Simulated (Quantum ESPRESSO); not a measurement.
# Monolayer T-MoS2: surface electronic structure, part 4 of 4

Wanted: the bands by layer, the work function or ionisation potential, and valence spectra of monolayer T-MoS2.

Quantum ESPRESSO 7.5; DFT, PBE, plane waves, ultrasoft GBRV pseudopotentials, scalar-relativistic.

So far, work function, upper face (eV): step 5 (planar potential and vacuum level) 5.09.

### 6. Bands by layer

The bands are solved at chosen points on the fixed potential, and their plane-wave coefficients give each state's share by layer.

Input file bands.in:

```
&control
  calculation = 'bands'
  prefix = 'pes'
  outdir = './tmp'
  pseudo_dir = './pp'
  verbosity = 'high'
/
&system
  ibrav = 0
  nat = 3
  ntyp = 2
  ecutwfc = 40.0
  ecutrho = 200.0
  occupations = 'smearing'
  nbnd = 21
  smearing = 'fd'
  degauss = 0.00147
/
&electrons
  conv_thr = 3e-09
  mixing_beta = 0.3
  electron_maxstep = 120
  mixing_mode = 'local-TF'
  diago_full_acc = .true.
/
ATOMIC_SPECIES
S 32.0600 s_pbe_v1.4.uspp.F.UPF
Mo 95.9500 mo_pbe_v1.uspp.F.UPF
CELL_PARAMETERS angstrom
 3.171000230 0.000000000 0.000000000
 -1.585500110 2.746165470 0.000000000
 0.000000000 0.000000000 18.057498620
ATOMIC_POSITIONS crystal
S 0.333333330 0.666666670 0.587910430
Mo 0.666666670 0.333333330 0.500000000
S 0.000000000 0.000000000 0.412089570
K_POINTS crystal
48
 0.33333333 0.33333333 0.00000000 1
 0.31666667 0.31666667 0.00000000 1
 0.30000000 0.30000000 0.00000000 1
 0.28333333 0.28333333 0.00000000 1
 0.26666667 0.26666667 0.00000000 1
 0.25000000 0.25000000 0.00000000 1
 ! [... 40 more points ...]
 0.36666667 0.26666667 0.00000000 1
 0.35000000 0.30000000 0.00000000 1
```

The run is started by

```
$ OMP_NUM_THREADS=1 mpirun -n 8 pw.x -nk 8 -in bands.in > bands.out
```

Log:

```text
[banner, memory and clock lines left out]
Program PWSCF v.7.5 starts

          URL

     Atomic positions and unit cell read from directory:
     ./tmp/pes.save/

     Message from routine setup:
     using ibrav=0 with symmetry is DISCOURAGED, use correct ibrav instead

     G-vector sticks info

     bravais-lattice index     =            0
     lattice parameter (alat)  =       5.9923  a.u.
     unit-cell volume          =    1061.1509 (a.u.)^3
     number of atoms/cell      =            3
     number of atomic types    =            2
     number of electrons       =        26.00
     number of Kohn-Sham states=           21
     kinetic-energy cutoff     =      40.0000  Ry
     charge density cutoff     =     200.0000  Ry
     Exchange-correlation= SLA  PW   PBE  PBE
                           (   1   4   3   4   0   0   0)

     celldm(1)=   5.992322  celldm(2)=   0.000000  celldm(3)=   0.000000
     celldm(4)=   0.000000  celldm(5)=   0.000000  celldm(6)=   0.000000

     crystal axes: (cart. coord. in units of alat)
               a(1) = (   1.000000   0.000000   0.000000 )
               a(2) = (  -0.500000   0.866025   0.000000 )
               a(3) = (   0.000000   0.000000   5.694575 )

     reciprocal axes: (cart. coord. in units 2 pi/alat)
               b(1) = (  1.000000  0.577351 -0.000000 )
               b(2) = (  0.000000  1.154701  0.000000 )
               b(3) = (  0.000000 -0.000000  0.175606 )

     PseudoPot. # 1 for S  read from file:
     ./pp/s_pbe_v1.4.uspp.F.UPF
     Pseudo is Ultrasoft + core correction, Zval =  6.0
     Generated by new atomic code, or converted to UPF format
     Using radial grid of  907 points,  6 beta functions with:
                l(1) =   0
                l(2) =   0
                l(3) =   1
                l(4) =   1
                l(5) =   2
                l(6) =   2
     Q(r) pseudized with  8 coefficients,  rinner =    1.300   1.300   1.300
                                                       1.300   1.300

     PseudoPot. # 2 for Mo read from file:
     ./pp/mo_pbe_v1.uspp.F.UPF
     Pseudo is Ultrasoft + core correction, Zval = 14.0
     Generated by new atomic code, or converted to UPF format
     Using radial grid of  889 points,  6 beta functions with:
                l(1) =   0
                l(2) =   0
                l(3) =   1
                l(4) =   1
                l(5) =   2
                l(6) =   2
     Q(r) pseudized with  6 coefficients,  rinner =    1.000   1.000   1.000
                                                       1.000   1.000

     atomic species   valence    mass     pseudopotential
     S                 6.00    32.06000     S ( 1.00)
     Mo               14.00    95.95000     Mo( 1.00)

     12 Sym. Ops., with inversion, found ( 6 have fractional translation)

                                    s                        frac. trans.

      isym =  1     identity

 cryst.   s( 1) = (     1          0          0      )
                  (     0          1          0      )
                  (     0          0          1      )

 cart.    s( 1) = (  1.0000000  0.0000000  0.0000000 )
                  (  0.0000000  1.0000000  0.0000000 )
                  (  0.0000000  0.0000000  1.0000000 )

      isym =  2     180 deg rotation - cart. axis [1,0,0]

 cryst.   s( 2) = (     1          0          0      )    f =( -0.3333333 )
                  (    -1         -1          0      )       (  0.3333333 )
                  (     0          0         -1      )       ( -0.0000000 )

 cart.    s( 2) = (  1.0000000 -0.0000000  0.0000000 )    f =( -0.5000000 )
                  (  0.0000000 -1.0000000  0.0000000 )       (  0.2886750 )
                  (  0.0000000  0.0000000 -1.0000000 )       ( -0.0000000 )

      isym =  3     120 deg rotation - cryst. axis [0,0,1]

 cryst.   s( 3) = (     0          1          0      )
                  (    -1         -1          0      )
                  (     0          0          1      )

 cart.    s( 3) = ( -0.5000000 -0.8660258  0.0000000 )
                  (  0.8660250 -0.5000000  0.0000000 )
                  (  0.0000000  0.0000000  1.0000000 )

      isym =  4     120 deg rotation - cryst. axis [0,0,-1]

 cryst.   s( 4) = (    -1         -1          0      )
                  (     1          0          0      )
                  (     0          0          1      )

 cart.    s( 4) = ( -0.5000000  0.8660258  0.0000000 )
                  ( -0.8660250 -0.5000000  0.0000000 )
                  (  0.0000000  0.0000000  1.0000000 )

      isym =  5     180 deg rotation - cryst. axis [0,1,0]

 cryst.   s( 5) = (    -1         -1          0      )    f =( -0.3333333 )
                  (     0          1          0      )       (  0.3333333 )
                  (     0          0         -1      )       ( -0.0000000 )

 cart.    s( 5) = ( -0.5000000 -0.8660258  0.0000000 )    f =( -0.5000000 )
                  ( -0.8660250  0.5000000  0.0000000 )       (  0.2886750 )
                  (  0.0000000  0.0000000 -1.0000000 )       ( -0.0000000 )

      isym =  6     180 deg rotation - cryst. axis [1,1,0]

 cryst.   s( 6) = (     0          1          0      )    f =( -0.3333333 )
                  (     1          0          0      )       (  0.3333333 )
                  (     0          0         -1      )       ( -0.0000000 )

 cart.    s( 6) = ( -0.5000000  0.8660258  0.0000000 )    f =( -0.5000000 )
                  (  0.8660250  0.5000000  0.0000000 )       (  0.2886750 )
                  (  0.0000000  0.0000000 -1.0000000 )       ( -0.0000000 )

      isym =  7     inversion

 cryst.   s( 7) = (    -1          0          0      )    f =( -0.3333333 )
                  (     0         -1          0      )       (  0.3333333 )
                  (     0          0         -1      )       ( -0.0000000 )

 cart.    s( 7) = ( -1.0000000 -0.0000000  0.0000000 )    f =( -0.5000000 )
                  (  0.0000000 -1.0000000  0.0000000 )       (  0.2886750 )
                  (  0.0000000  0.0000000 -1.0000000 )       ( -0.0000000 )

      isym =  8     inv. 180 deg rotation - cart. axis [1,0,0]

 cryst.   s( 8) = (    -1          0          0      )
                  (     1          1          0      )
                  (     0          0          1      )

 cart.    s( 8) = ( -1.0000000  0.0000000  0.0000000 )
                  (  0.0000000  1.0000000  0.0000000 )
                  (  0.0000000  0.0000000  1.0000000 )

      isym =  9     inv. 120 deg rotation - cryst. axis [0,0,1]

 cryst.   s( 9) = (     0         -1          0      )    f =( -0.3333333 )
                  (     1          1          0      )       (  0.3333333 )
[...]
k(    6) = (   0.2500000   0.4330129   0.0000000), wk =   0.0416667
        k(    7) = (   0.2333333   0.4041454   0.0000000), wk =   0.0416667
        k(    8) = (   0.2166667   0.3752779   0.0000000), wk =   0.0416667
        k(    9) = (   0.2000000   0.3464103   0.0000000), wk =   0.0416667
        k(   10) = (   0.1833333   0.3175428   0.0000000), wk =   0.0416667
        k(   11) = (   0.1666667   0.2886753   0.0000000), wk =   0.0416667
        k(   12) = (   0.1500000   0.2598077   0.0000000), wk =   0.0416667
        k(   13) = (   0.1333333   0.2309402   0.0000000), wk =   0.0416667
        k(   14) = (   0.1166667   0.2020727   0.0000000), wk =   0.0416667
        k(   15) = (   0.1000000   0.1732052   0.0000000), wk =   0.0416667
        k(   16) = (   0.0833333   0.1443376   0.0000000), wk =   0.0416667
[...]
cryst. coord.
[...]
k(   41) = (   0.4666667   0.0666667   0.0000000), wk =   0.0416667
        k(   42) = (   0.4500000   0.1000000   0.0000000), wk =   0.0416667
        k(   43) = (   0.4333333   0.1333333   0.0000000), wk =   0.0416667
        k(   44) = (   0.4166667   0.1666667   0.0000000), wk =   0.0416667
        k(   45) = (   0.4000000   0.2000000   0.0000000), wk =   0.0416667
        k(   46) = (   0.3833333   0.2333333   0.0000000), wk =   0.0416667
        k(   47) = (   0.3666667   0.2666667   0.0000000), wk =   0.0416667
        k(   48) = (   0.3500000   0.3000000   0.0000000), wk =   0.0416667

     Dense  grid:    50859 G-vectors     FFT dimensions: (  27,  27, 160)

     Smooth grid:    36101 G-vectors     FFT dimensions: (  27,  27, 144)

     Dynamical RAM for                 wfc:       1.45 MB

     Dynamical RAM for     wfc (w. buffer):       1.45 MB

     Dynamical RAM for           str. fact:       1.55 MB

     Dynamical RAM for           local pot:       0.00 MB

     Dynamical RAM for          nlocal pot:       3.74 MB

     Dynamical RAM for                qrad:       2.27 MB

     Dynamical RAM for          rho,v,vnew:       5.00 MB

     Dynamical RAM for           G-vectors:       3.19 MB

     Dynamical RAM for          h,s,v(r/c):       0.08 MB

     Dynamical RAM for          <psi|beta>:       0.02 MB

     Dynamical RAM for                 psi:       2.91 MB

     Dynamical RAM for                hpsi:       2.91 MB

     Dynamical RAM for                spsi:       2.91 MB

     Dynamical RAM for      wfcinit/wfcrot:       2.92 MB

     Dynamical RAM for           addusdens:      18.92 MB

     The potential is recalculated from file :
     ./tmp/pes.save/charge-density

     negative rho (up, down):  2.463E-03 0.000E+00
     Starting wfcs are   21 randomized atomic wfcs

     Band Structure Calculation
     Davidson diagonalization with overlap

     Computing kpt #:     1  of     6 on this pool

     Computing kpt #:     2  of     6 on this pool

     Computing kpt #:     3  of     6 on this pool

     Computing kpt #:     4  of     6 on this pool

     Computing kpt #:     5  of     6 on this pool

     Computing kpt #:     6  of     6 on this pool

     ethr =  1.15E-11,  avg # of iterations = 60.8

     End of band structure calculation

          k = 0.3333 0.5774 0.0000 (  4590 PWs)   bands (ev):

   -61.3175 -35.5881 -35.5880 -35.3164 -12.2870 -12.2870  -5.1774  -5.1774
    -4.9688  -3.4390  -3.4390  -3.3005   0.9349   0.9349   1.3269   3.6919
     3.6919   7.0928   8.7086   8.7086   9.1296

          k = 0.3167 0.5485 0.0000 (  4576 PWs)   bands (ev):

   -61.3177 -35.6060 -35.5681 -35.3168 -12.3355 -12.2537  -5.3156  -5.1669
    -4.7996  -3.5826  -3.3748  -3.2182   0.8263   0.9363   1.4442   3.4470
     3.9330   7.1106   8.5628   8.5758   9.3833

          k = 0.3000 0.5196 0.0000 (  4574 PWs)   bands (ev):

   -61.3182 -35.6199 -35.5476 -35.3178 -12.3892 -12.2492  -5.4628  -5.1430
    -4.5507  -3.7320  -3.3469  -3.0876   0.7348   0.8264   1.6687   3.2045
     4.1599   7.1627   8.3115   8.3903   9.7541

          k = 0.2833 0.4907 0.0000 (  4578 PWs)   bands (ev):

   -61.3192 -35.6290 -35.5270 -35.3197 -12.4472 -12.2786  -5.5457  -5.1138
    -4.2915  -3.8439  -3.3630  -2.9385   0.6603   0.7012   1.8839   2.9821
     4.3488   7.2426   8.0780   8.2168   9.3750

          k = 0.2667 0.4619 0.0000 (  4570 PWs)   bands (ev):

   -61.3206 -35.6330 -35.5065 -35.3224 -12.5089 -12.3440  -5.5558  -5.0893
    -4.0315  -3.9017  -3.4258  -2.7739   0.5732   0.6013   2.0495   2.7982
     4.4759   7.3362   7.8986   8.0616   8.9273

          k = 0.2500 0.4330 0.0000 (  4558 PWs)   bands (ev):

   -61.3224 -35.6313 -35.4864 -35.3260 -12.5732 -12.4444  -5.4923  -5.0765
    -3.8955  -3.7780  -3.5323  -2.5957   0.4381   0.5553   2.1424   2.6685
     4.5229   7.4181   7.7659   7.9069   8.5690

          k = 0.2333 0.4041 0.0000 (  4550 PWs)   bands (ev):

   -61.3247 -35.6240 -35.4669 -35.3304 -12.6392 -12.5759  -5.3590  -5.0743
    -3.8249  -3.6883  -3.5260  -2.4061   0.2912   0.5203   2.1570   2.5976
     4.4846   7.4266   7.6390   7.7321   8.3214

          k = 0.2167 0.3753 0.0000 (  4550 PWs)   bands (ev):

   -61.3273 -35.6113 -35.4481 -35.3356 -12.7323 -12.7061  -5.1630  -5.0735
    -3.8631  -3.6989  -3.3049  -2.2092   0.1339   0.4956   2.1046   2.5773
     4.3705   7.2051   7.4609   7.7184   8.0812

          k = 0.2000 0.3464 0.0000 (  4526 PWs)   bands (ev):

[...]
4.1992   6.8727   7.2130   7.7905   7.8350

          k = 0.1833 0.3175 0.0000 (  4526 PWs)   bands (ev):

[...]
3.9906   6.5351   6.9223   7.5008   7.9881

          k = 0.1667 0.2887 0.0000 (  4516 PWs)   bands (ev):

[...]
3.7633   6.2149   6.6197   7.2133   8.1783

          k = 0.1500 0.2598 0.0000 (  4524 PWs)   bands (ev):

[...]
3.5348   5.9190   6.3247   6.9430   8.2884

          k = 0.1333 0.2309 0.0000 (  4518 PWs)   bands (ev):

[...]
3.3249   5.6506   6.0479   6.6942   8.0294

          k = 0.1167 0.2021 0.0000 (  4516 PWs)   bands (ev):

[...]
3.1640   5.4111   5.7956   6.4686   7.7762

          k = 0.1000 0.1732 0.0000 (  4510 PWs)   bands (ev):

[...]
3.2958   5.2011   5.5714   6.2668   7.5368

          k = 0.0833 0.1443 0.0000 (  4514 PWs)   bands (ev):

[...]
3.4141   5.0212   5.3778   6.0890   7.3135

[...]
k = 0.4667 0.3464 0.0000 (  4552 PWs)   bands (ev):

[...]
4.7108   5.6904   6.7808   7.8003   8.9021

          k = 0.4500 0.3753 0.0000 (  4566 PWs)   bands (ev):

[...]
4.6750   5.9654   6.9411   8.1678   8.9962

          k = 0.4333 0.4041 0.0000 (  4562 PWs)   bands (ev):

[...]
4.6210   6.2995   7.0995   8.6218   9.0061

          k = 0.4167 0.4330 0.0000 (  4574 PWs)   bands (ev):

[...]
4.5444   6.6766   7.2074   8.9528   9.1114

          k = 0.4000 0.4619 0.0000 (  4578 PWs)   bands (ev):

   -61.3194 -35.6575 -35.4956 -35.3201 -12.5723 -12.1530  -5.9403  -5.0390
    -4.1091  -3.6615  -3.5061  -2.6377   0.0115   1.4087   1.8567   3.0549
     4.4401   7.0844   7.2392   8.9132   9.4074

          k = 0.3833 0.4907 0.0000 (  4576 PWs)   bands (ev):

   -61.3187 -35.6423 -35.5196 -35.3187 -12.4920 -12.1774  -5.7538  -5.0973
    -4.2173  -3.6574  -3.6169  -2.8002   0.2464   1.3093   1.7103   3.1144
     4.3027   7.2092   7.5127   8.8922   9.5473

          k = 0.3667 0.5196 0.0000 (  4586 PWs)   bands (ev):

   -61.3181 -35.6254 -35.5438 -35.3175 -12.4133 -12.2077  -5.5488  -5.1423
    -4.4909  -3.6176  -3.5517  -2.9849   0.4932   1.1867   1.5557   3.2579
     4.1298   7.1549   7.9512   8.8667   9.5236

          k = 0.3500 0.5485 0.0000 (  4578 PWs)   bands (ev):

   -61.3177 -35.6073 -35.5670 -35.3167 -12.3426 -12.2443  -5.3332  -5.1696
    -4.7821  -3.5268  -3.4725  -3.1752   0.7407   1.0575   1.4093   3.4591
     3.9236   7.1098   8.3830   8.8104   9.3147

     XML data file, pseudopotentials, collected wavefunctions

                                        0.00s GPU  (     375 calls)
```

Elapsed: 11 s, on 8 MPI ranks of Arm Neoverse V2, shared host.

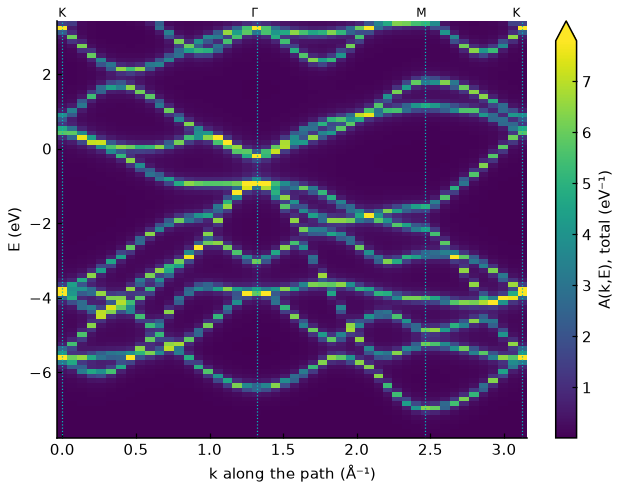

A(k,E), total over k along the path and E. Zero: Fermi level.

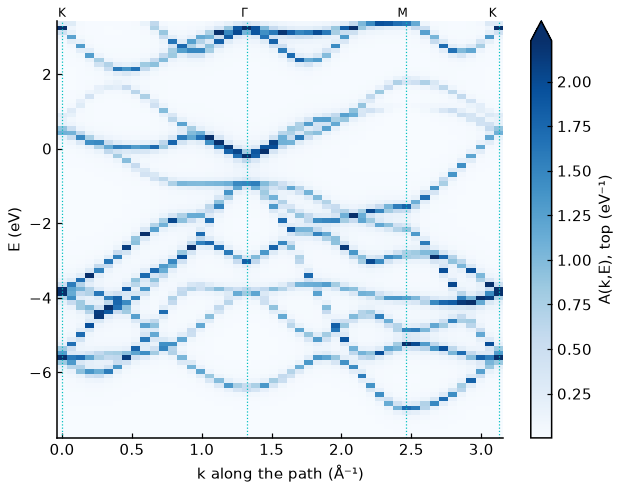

A(k,E), top over k along the path and E. Zero: Fermi level.

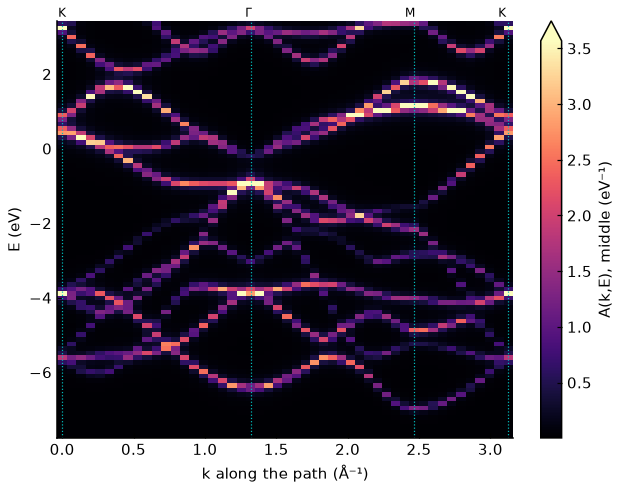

A(k,E), middle over k along the path and E. Zero: Fermi level.

Peaks of A(k,E) at the labelled points: for each region the eleven nearest the zero at most, each over 6 % of that point's highest, and the highest may be left out; weight and spread sum the levels within three half widths or 0.3 eV, so near peaks share levels. Peaks of the spectral function, the first 40 of 62 rows:

```csv
point,weight on,E (eV),A (1/eV),weight near the peak,rms spread of levels (eV)
K,total,-5.64,13.08,3,0.098
K,total,-5.44,7.02,3,0.098
K,total,-3.9,13.45,3,0.065
K,total,-3.76,7.686,3,0.065
K,total,0.48,12.36,2,0
K,total,0.86,6.57,1,0
K,total,3.22,12.49,2,0
K,top,-5.64,3.505,0.859,0.101
K,top,-5.44,2.248,0.859,0.101
K,top,-3.9,3.631,0.922,0.069
K,top,-3.76,2.872,0.922,0.069
K,top,0.48,2.37,0.386,0
K,top,0.86,0.411,0.058,0
K,top,3.22,2.536,0.406,0
K,middle,-5.64,2.505,0.469,0.078
K,middle,-5.44,0.646,0.469,0.078
K,middle,-3.9,4.219,0.692,0.028
K,middle,0.48,6.086,0.983,0
K,middle,0.86,4.039,0.619,0
K,middle,3.22,4.972,0.796,0
Γ,total,-6.4,6.199,1,0
Γ,total,-3.84,12.64,2,0
Γ,total,-3.02,6.383,1,0
Γ,total,-0.92,14.83,3,0.032
Γ,total,-0.2,12.42,2,0
Γ,total,3.2,12.47,2,0
Γ,top,-6.4,1.305,0.211,0
Γ,top,-3.84,1.77,0.279,0
Γ,top,-3.02,1.926,0.303,0
Γ,top,-0.96,1.705,0.346,0.032
Γ,top,-0.2,4.655,0.753,0
Γ,top,3.2,4.343,0.697,0
Γ,middle,-6.4,2.798,0.452,0
Γ,middle,-3.84,6.103,0.967,0
Γ,middle,-3.02,0.827,0.126,0
Γ,middle,-0.9,8.292,1.501,0.026
Γ,middle,-0.2,0.531,0.078,0
Γ,middle,3.2,2.835,0.456,0
M,total,-5.26,6.43,1,0
M,total,-4.88,6.465,1,0
```

States with weight above 0.08 nearest the zero at K of the zone, within the window kept, -7.0 to 3.4 eV (levels that the program groups as degenerate share a row):

```csv
E (eV),"weight, total","weight, top","weight, middle"
-5.64,2.00,0.53,0.39
-5.43,1.00,0.33,0.08
-3.90,2.00,0.52,0.66
-3.77,1.00,0.40,0.03
0.47,2.00,0.39,0.98
0.86,1.00,0.06,0.62
3.23,2.00,0.41,0.80
```

States with weight above 0.08 nearest the zero at Γ of the zone, within the window kept, -7.0 to 3.4 eV (levels that the program groups as degenerate share a row):

```csv
E (eV),"weight, total","weight, top","weight, middle"
-6.41,1.00,0.21,0.45
-3.83,2.00,0.28,0.97
-3.02,1.00,0.30,0.13
-0.97,1.00,0.23,0.26
-0.91,2.00,0.12,1.24
-0.19,2.00,0.75,0.08
3.21,2.00,0.70,0.46
```

States with weight above 0.08 nearest the zero at M of the zone, within the window kept, -7.0 to 3.4 eV (levels that the program groups as degenerate share a row):

```csv
E (eV),"weight, total","weight, top","weight, middle"
-6.96,1.00,0.27,0.20
-5.25,1.00,0.37,0.07
-4.88,1.00,0.24,0.39
-4.03,1.00,0.22,0.25
-2.85,1.00,0.29,0.21
-2.13,1.00,0.20,0.35
-1.58,1.00,0.36,0.06
1.12,1.00,0.01,0.90
1.82,1.00,0.12,0.55
```

### 7. What came out

| Property | Result |
| --- | --- |
| work function | 5.09 eV |

The Fermi level of monolayer T-MoS2 lies 5.09 eV below the vacuum. The run has no spin polarisation and ends without a clear gap; magnetic or distorted states weren't searched for. This polytype is metastable: the H form is the stable one, and the T form distorts to T′ in a doubled cell. The in-plane lattice is the parent's, not this functional's own. Small or evenly spaced maxima in the DOS and spectra can be ripples of the k-mesh.

[Logs are printed without paths, hosts, clocks, repeated set-up lines and the standing remarks that a program may print on its own settings, such as how far it seeks lower states.]

[Hosts, paths, dates, database ids (printed as entryN), source tags and the programs' standing remarks are cut or masked in the printed files.]

[Maps of the electrostatic potential energy from the unnamed code leave out the sawtooth potential of an applied field or a dipole correction, so their vacuum need not be flat; work functions include it.]
